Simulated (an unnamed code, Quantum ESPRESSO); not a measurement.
# AlN (P6_3mc): modes at Γ and the response to a field

Which modes does AlN (P6_3mc) have at the zone centre?

Calculated with Quantum ESPRESSO 7.5; DFT PBE, scalar-relativistic, plane waves, GBRV ultrasoft pseudopotentials.

**What experiment says.**

For AlN, wurtzite (literature value), “Electronic structure and chemical bonding anisotropy investigation of wurtzite AlN” (2011, arxiv:1112.6088) quotes earlier work: lattice constant a (a lattice parameter, reported experimental value) 3.111 Å [Literature experimental value cited in the paper's theory part].

For AlN, wurtzite (20 um thick crystal grown on sapphire by vapor phase epitaxy, 300 K), “Bond-bending modes and stability of tetrahedral semiconductors under high pressure: a puzzle of AlN” (2003, arxiv:cond-mat/0301045) gives, by Raman, backscattering, 514.5 nm: Raman mode (E2(low), bond-bending E2^1) 249 cm⁻¹; Raman mode (A1(TO)) 610 cm⁻¹; Raman mode (E2(high), E2^2) 657 cm⁻¹; Raman mode (E1(TO)) 669 cm⁻¹.

The database entry behind the starting cell differs from later determinations by our own check (inner coordinate u about 0.002 short), so it need not match the best structure at ambient conditions.

### Step 1. The structure

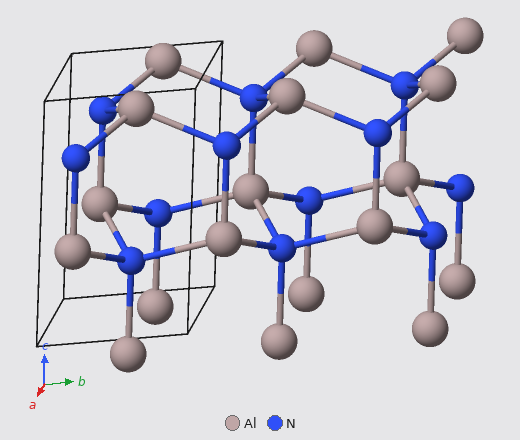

Start, viewed slightly off an axis; aluminium light grey, nitrogen blue. 2×3×1 cells are drawn. Some periodic images of atoms are drawn too.

### Step 2. A probe with smearing

A cheap run with smearing and empty bands tells whether the crystal has a gap, which decides between fixed occupations and smearing later on.

File probe.in:

```
 &control
    calculation='scf',
    prefix='x',
    outdir='./tmp',
    pseudo_dir='./pseudo',
    tprnfor=.true.,
    tstress=.true.,
    verbosity='high',
 /
 &system
    ibrav=4,
    celldm(1)=5.88271743,
    celldm(3)=1.60006425,
    nat=4,
    ntyp=2,
    ecutwfc=45.0,
    ecutrho=270.0,
    occupations='smearing',
    smearing='gaussian',
    degauss=0.01,
 /
 &electrons
    conv_thr=1.0d-07,
    mixing_beta=0.7,
    electron_maxstep=100,
 /
ATOMIC_SPECIES
 Al     26.9815  Al.upf
 N      14.0070  N.upf
ATOMIC_POSITIONS crystal
 Al     0.333333330   0.666666670   0.000000000
 Al     0.666666670   0.333333330   0.500000000
 N      0.333333330   0.666666670   0.380000000
 N      0.666666670   0.333333330   0.880000000
K_POINTS automatic
 6 6 4 0 0 0
```

Started as:

```
$ OMP_NUM_THREADS=1 mpirun -n 4 pw.x -nk 4 -in probe.in > probe.out
```

Output:

```text
[banners, grids, parts of the stress and lines that vanish by symmetry left out]
Program PWSCF v.7.5
     bravais-lattice index     =            4
     lattice parameter (alat)  =       5.8827  a.u.
[...]
kinetic-energy cutoff     =      45.0000  Ry
     charge density cutoff     =     270.0000  Ry
     scf convergence threshold =      1.0E-07
[...]
Exchange-correlation= SLA  PW   PBE  PBE
                           (   1   4   3   4   0   0   0)
[...]
12 Sym. Ops. (no inversion) found ( 6 have fractional translation)
[...]
(     0          1          0      )
                  (     0          0          1      )
[...]
(  0.0000000  1.0000000  0.0000000 )
                  (  0.0000000  0.0000000  1.0000000 )
[...]
(     0         -1          0      )       (  0.0000000 )
[...]
(     0          0          1      )
[...]
( -0.8660254 -0.5000000  0.0000000 )
                  (  0.0000000  0.0000000  1.0000000 )
[...]
number of k points=    21  Gaussian smearing, width (Ry)=  0.0100
[...]
End of self-consistent calculation
[...]
the Fermi energy is     8.6791 ev
!    total energy              =     -54.10054211 Ry
[...]
convergence has been achieved in   9 iterations
[...]
atom    1 type  1   force =     0.00000000    0.00000000   -0.00497195
     atom    2 type  1   force =     0.00000000    0.00000000   -0.00497195
     atom    3 type  2   force =     0.00000000    0.00000000    0.00497195
     atom    4 type  2   force =     0.00000000   -0.00000000    0.00497195
[...]
Total force =     0.009944     Total SCF correction =     0.000008
[...]
total   stress  (Ry/bohr**3)                   (kbar)     P=       42.29
[...]
XML data file, charge density, pseudopotentials, collected wavefunctions

   JOB DONE.
```

Elapsed: 2 s, on 4 MPI ranks of AMD EPYC 9R45, shared host.

Numbers from this step:

* volume per atom: 10.45 Å³
* pressure: 4.229 GPa
* gap on the k-mesh: 4.202 eV

A gap of 4.2 eV opens on this mesh, so the crystal is taken as an insulator; the start stands at 4.2 GPa.

### Step 3. Relaxation

The harmonic expansion starts where the forces on the atoms vanish, and stress shifts the frequencies, so cell and atoms are relaxed with tight thresholds.

File relax.in:

```
 &control
    calculation='vc-relax',
    prefix='x',
    outdir='./tmp',
    pseudo_dir='./pseudo',
    tprnfor=.true.,
    tstress=.true.,
    forc_conv_thr=2.0d-05,
    etot_conv_thr=1.0d-07,
    nstep=40,
 /
 &system
    ibrav=4,
    celldm(1)=5.88271743,
    celldm(3)=1.60006425,
    nat=4,
    ntyp=2,
    ecutwfc=45.0,
    ecutrho=270.0,
    occupations='fixed',
    nbnd=10,
 /
 &electrons
    conv_thr=1.0d-11,
    mixing_beta=0.7,
    electron_maxstep=100,
 /
 &ions
 /
 &cell
    press_conv_thr=0.1,
 /
ATOMIC_SPECIES
 Al     26.9815  Al.upf
 N      14.0070  N.upf
ATOMIC_POSITIONS crystal
 Al     0.333333330   0.666666670   0.000000000
 Al     0.666666670   0.333333330   0.500000000
 N      0.333333330   0.666666670   0.380000000
 N      0.666666670   0.333333330   0.880000000
K_POINTS automatic
 9 9 4 0 0 0
```

Started as:

```
$ OMP_NUM_THREADS=1 mpirun -n 4 pw.x -nk 4 -in relax.in > relax.out
```

Output:

```text
[banners, grids, parts of the stress and lines that vanish by symmetry left out]
[banner, memory and clock lines left out]
Program PWSCF v.7.5

[...]
kinetic-energy cutoff     =      45.0000  Ry
     charge density cutoff     =     270.0000  Ry
     scf convergence threshold =      1.0E-11
[...]
energy convergence thresh.=      1.0E-07
     force convergence thresh. =      2.0E-05
     press convergence thresh. =      1.0E-01
     Exchange-correlation= SLA  PW   PBE  PBE
                           (   1   4   3   4   0   0   0)
[...]
12 Sym. Ops. (no inversion) found ( 6 have fractional translation)
[...]
number of k points=    36
[...]
End of self-consistent calculation
[...]
highest occupied, lowest unoccupied level (ev):     7.1086   11.3104
!    total energy              =     -54.10064414 Ry
[...]
convergence has been achieved in  15 iterations
[...]
atom    1 type  1   force =     0.00000000   -0.00000000   -0.00492653
     atom    2 type  1   force =     0.00000000    0.00000000   -0.00492653
     atom    3 type  2   force =     0.00000000    0.00000000    0.00492653
     atom    4 type  2   force =     0.00000000    0.00000000    0.00492653
     Total force =     0.009853     Total SCF correction =     0.000000
[...]
total   stress  (Ry/bohr**3)                   (kbar)     P=       42.35
[...]
number of bfgs steps    =   0
[...]
CELL_PARAMETERS (alat=  5.88271743)
[...]
ATOMIC_POSITIONS (crystal)
Al               0.3333333300        0.6666666700       -0.0005233901
Al               0.6666666700        0.3333333300        0.4994766099
N                0.3333333300        0.6666666700        0.3805233901
N                0.6666666700        0.3333333300        0.8805233901
[...]
New effective cutoffs (rho, wfc):  266.31   44.44
[...]
End of self-consistent calculation
[...]
highest occupied, lowest unoccupied level (ev):     6.8901   10.8965
!    total energy              =     -54.10157630 Ry
[...]
convergence has been achieved in   8 iterations
[...]
atom    1 type  1   force =     0.00000000   -0.00000000   -0.00054397
     atom    2 type  1   force =    -0.00000000   -0.00000000   -0.00054397
     atom    3 type  2   force =    -0.00000000   -0.00000000    0.00054397
     atom    4 type  2   force =     0.00000000    0.00000000    0.00054397
     Total force =     0.001088     Total SCF correction =     0.000000
[...]
total   stress  (Ry/bohr**3)                   (kbar)     P=       -0.92
[...]
number of bfgs steps    =   1
[...]
CELL_PARAMETERS (alat=  5.88271743)
[...]
ATOMIC_POSITIONS (crystal)
[...]
New effective cutoffs (rho, wfc):  266.41   44.46
[...]
End of self-consistent calculation
[...]
highest occupied, lowest unoccupied level (ev):     6.8964   10.9051
!    total energy              =     -54.10157759 Ry
[...]
convergence has been achieved in   6 iterations
[...]
atom    1 type  1   force =     0.00000000    0.00000000   -0.00023864
     atom    2 type  1   force =    -0.00000000   -0.00000000   -0.00023864
     atom    3 type  2   force =     0.00000000   -0.00000000    0.00023864
     atom    4 type  2   force =    -0.00000000   -0.00000000    0.00023864
     Total force =     0.000477     Total SCF correction =     0.000000
[...]
total   stress  (Ry/bohr**3)                   (kbar)     P=       -0.06
[...]
number of bfgs steps    =   2
[...]
CELL_PARAMETERS (alat=  5.88271743)
[...]
ATOMIC_POSITIONS (crystal)
[...]
New effective cutoffs (rho, wfc):  266.41   44.46
[...]
End of self-consistent calculation
[...]
highest occupied, lowest unoccupied level (ev):     6.8992   10.9073
!    total energy              =     -54.10157795 Ry
[...]
convergence has been achieved in   6 iterations
[...]
atom    1 type  1   force =     0.00000000    0.00000000   -0.00008526
     atom    2 type  1   force =     0.00000000    0.00000000   -0.00008526
[...]
Total force =     0.000171     Total SCF correction =     0.000000
[...]
total   stress  (Ry/bohr**3)                   (kbar)     P=        0.12
[...]
number of bfgs steps    =   3
[...]
CELL_PARAMETERS (alat=  5.88271743)
[...]
ATOMIC_POSITIONS (crystal)
[...]
New effective cutoffs (rho, wfc):  266.38   44.45
[...]
End of self-consistent calculation
[...]
highest occupied, lowest unoccupied level (ev):     6.9014   10.9078
!    total energy              =     -54.10157816 Ry
[...]
convergence has been achieved in   5 iterations
[...]
Total force =     0.000031     Total SCF correction =     0.000000
[...]
total   stress  (Ry/bohr**3)                   (kbar)     P=        0.11
[...]
number of bfgs steps    =   4
[...]
CELL_PARAMETERS (alat=  5.88271743)
[...]
ATOMIC_POSITIONS (crystal)
[...]
New effective cutoffs (rho, wfc):  266.36   44.45
[...]
End of self-consistent calculation
[...]
highest occupied, lowest unoccupied level (ev):     6.9015   10.9072
!    total energy              =     -54.10157818 Ry
[...]
convergence has been achieved in   5 iterations
[...]
atom    1 type  1   force =    -0.00000000   -0.00000000    0.00001107
     atom    2 type  1   force =    -0.00000000    0.00000000    0.00001107
     atom    3 type  2   force =     0.00000000    0.00000000   -0.00001107
     atom    4 type  2   force =     0.00000000    0.00000000   -0.00001107
     Total force =     0.000022     Total SCF correction =     0.000000
[...]
total   stress  (Ry/bohr**3)                   (kbar)     P=        0.03
[...]
bfgs converged in   6 scf cycles and   5 bfgs steps
[...]
End of BFGS Geometry Optimization
     Final enthalpy           =     -54.1015781784 Ry
     File ./tmp/x.bfgs deleted, as requested
[...]
CELL_PARAMETERS (alat=  5.88271743)
[...]
ATOMIC_POSITIONS (crystal)
[...]
N                0.3333333300        0.6666666700        0.3806735727
N                0.6666666700        0.3333333300        0.8806735727
[...]
Final scf calculation at the relaxed structure.
[...]
kinetic-energy cutoff     =      45.0000  Ry
     charge density cutoff     =     270.0000  Ry
     scf convergence threshold =      1.0E-13
[...]
press convergence thresh. =      1.0E-01
     Exchange-correlation= SLA  PW   PBE  PBE
                           (   1   4   3   4   0   0   0)
[...]
12 Sym. Ops. (no inversion) found ( 6 have fractional translation)
[...]
number of k points=    36
[...]
End of self-consistent calculation
[...]
highest occupied, lowest unoccupied level (ev):     6.9015   10.9071
!    total energy              =     -54.10159151 Ry
[...]
convergence has been achieved in  22 iterations
[...]
atom    1 type  1   force =    -0.00000000   -0.00000000    0.00001214
     atom    2 type  1   force =     0.00000000    0.00000000    0.00001214
     atom    3 type  2   force =    -0.00000000    0.00000000   -0.00001214
     atom    4 type  2   force =     0.00000000   -0.00000000   -0.00001214
     Total force =     0.000024     Total SCF correction =     0.000000
[...]
total   stress  (Ry/bohr**3)                   (kbar)     P=       -0.09
[...]
XML data file, charge density, pseudopotentials, collected wavefunctions
```

It took 7.4 s on 4 MPI ranks; 29 s of CPU time.

Step by step:

| step | energy less that of the first step (eV) | largest force (eV/Å) | pressure (GPa) | volume (Å³) |
| --- | --- | --- | --- | --- |
| 1 | 0.0000 | 0.1267 | 4.24 | 41.80 |
| 2 | -0.0127 | 0.0140 | -0.09 | 42.71 |
| 3 | -0.0127 | 0.0061 | -0.01 | 42.69 |
| 4 | -0.0127 | 0.0022 | 0.01 | 42.69 |
| 5 | -0.0127 | 0.0004 | 0.01 | 42.69 |
| 6 | -0.0127 | 0.0003 | 0.00 | 42.69 |
| 7 | -0.0129 | 0.0003 | -0.01 | 42.69 |

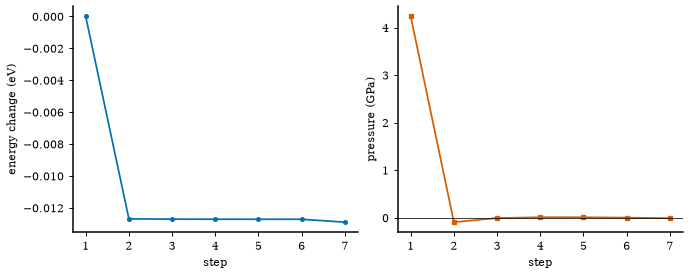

Energy and pressure along the relaxation.

| conventional cell, symmetrised | before | after | change |
| --- | --- | --- | --- |
| a (Å) | 3.113 | 3.132 | +0.6 % |
| b (Å) | 3.113 | 3.132 | +0.6 % |
| c (Å) | 4.981 | 5.025 | +0.9 % |
| volume (Å³/atom) | 10.45 | 10.67 | +2.1 % |

Final coordinates:

```xyz
4
Lattice="3.1322 0.0000 0.0000 -1.5661 2.7125 0.0000 0.0000 0.0000 5.0245" Properties=species:S:1:pos:R:3 pbc="T T T"
Al    0.0000    1.8084   -0.0034
Al    1.5661    0.9042    2.5089
N     0.0000    1.8084    1.9127
N     1.5661    0.9042    4.4250
```

The last row of the table of steps is pw.x's closing run on a basis chosen anew for the final cell, so its energy can jump.

Read from the output:

| Property | Result |
| --- | --- |
| volume per atom | 10.67 Å³ |
| pressure | -0.009333 GPa |
| gap on the k-mesh | 4.006 eV |

The volume changes by +2.1 % from the cell with which this run began.

### Step 4. Self-consistent run for the response

The response is built on this ground state, so it is converged far tighter than an energy would need. With a gap, occupations are fixed, which also allows the response to an electric field.

File scf.in:

```
 &control
    calculation='scf',
    prefix='x',
    outdir='./tmp',
    pseudo_dir='./pseudo',
    tprnfor=.true.,
    tstress=.true.,
 /
 &system
    ibrav=4,
    celldm(1)=5.91895373,
    celldm(3)=1.60417248,
    nat=4,
    ntyp=2,
    ecutwfc=45.0,
    ecutrho=270.0,
    occupations='fixed',
    nbnd=10,
 /
 &electrons
    conv_thr=1.0d-12,
    mixing_beta=0.7,
    electron_maxstep=100,
 /
ATOMIC_SPECIES
 Al     26.9815  Al.upf
 N      14.0070  N.upf
ATOMIC_POSITIONS crystal
 Al     0.333333333   0.666666667  -0.000673573
 Al     0.666666667   0.333333333   0.499326427
 N      0.333333333   0.666666667   0.380673573
 N      0.666666667   0.333333333   0.880673573
K_POINTS automatic
 9 9 4 0 0 0
```

Started as:

```
$ OMP_NUM_THREADS=1 mpirun -n 4 pw.x -nk 4 -in scf.in > scf.out
```

Output:

```text
[banners, grids, parts of the stress and lines that vanish by symmetry left out]
[banner, memory and clock lines left out]
Program PWSCF v.7.5

[...]
kinetic-energy cutoff     =      45.0000  Ry
     charge density cutoff     =     270.0000  Ry
     scf convergence threshold =      1.0E-12
[...]
Exchange-correlation= SLA  PW   PBE  PBE
                           (   1   4   3   4   0   0   0)
[...]
12 Sym. Ops. (no inversion) found ( 6 have fractional translation)
[...]
number of k points=    36
[...]
End of self-consistent calculation
[...]
highest occupied, lowest unoccupied level (ev):     6.9015   10.9071
!    total energy              =     -54.10159152 Ry
[...]
convergence has been achieved in  17 iterations
[...]
atom    1 type  1   force =     0.00000000    0.00000000    0.00001214
     atom    2 type  1   force =     0.00000000    0.00000000    0.00001214
     atom    3 type  2   force =    -0.00000000   -0.00000000   -0.00001214
     atom    4 type  2   force =     0.00000000    0.00000000   -0.00001214
     Total force =     0.000024     Total SCF correction =     0.000000
[...]
total   stress  (Ry/bohr**3)                   (kbar)     P=       -0.09
[...]
XML data file, charge density, pseudopotentials, collected wavefunctions
```

Run time: 2.7 s. Hardware: 4 MPI ranks.

The cell stands at -0.0093 GPa, close enough for phonons.

[end of part 1 of 4]

[Host names and launcher messages were left out of these logs when they were recorded.]

[Logs are printed without paths, hosts, clocks, repeated set-up lines and the standing remarks that a program may print on its own settings, such as how far it seeks lower states.]

[Hosts, paths, dates, database ids (printed as entryN), source tags and the programs' standing remarks are cut or masked in the printed files.]
